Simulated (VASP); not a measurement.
# How the atoms of VSb₂ vibrate

VSb₂ (space group I4/mcm, No. 140), with a = 6.508 Å and c = 5.526 Å. The arrows show how the atoms move in two of the vibrations at the zone centre; half a period later all arrows turn round. Modes computed with LDA+U in VASP (8 × 8 × 8 k-points), at the computed lattice constants.

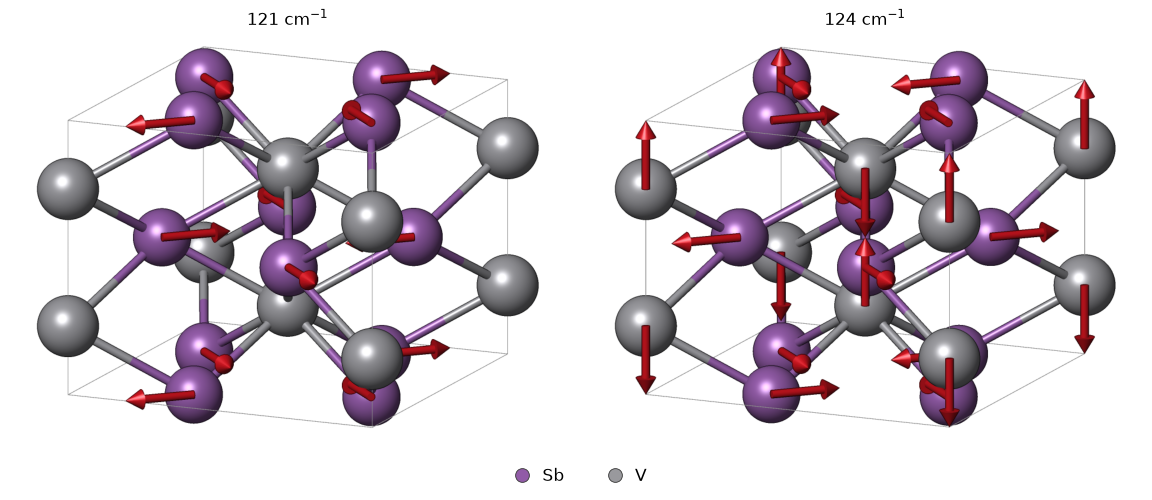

- The mode at 121 cm⁻¹: only Sb atoms move.
- The mode at 124 cm⁻¹: Sb has 84 % of the kinetic energy.

The run is spin-polarised.

Measured cost: 22 min on 4 MPI ranks of Intel Xeon 6975P-C (Granite Rapids), shared host (VASP, finite displacements, LDA+U, spin-polarised, VSb2, 6 atoms, k-mesh 8×8×8, cutoff 450 eV).
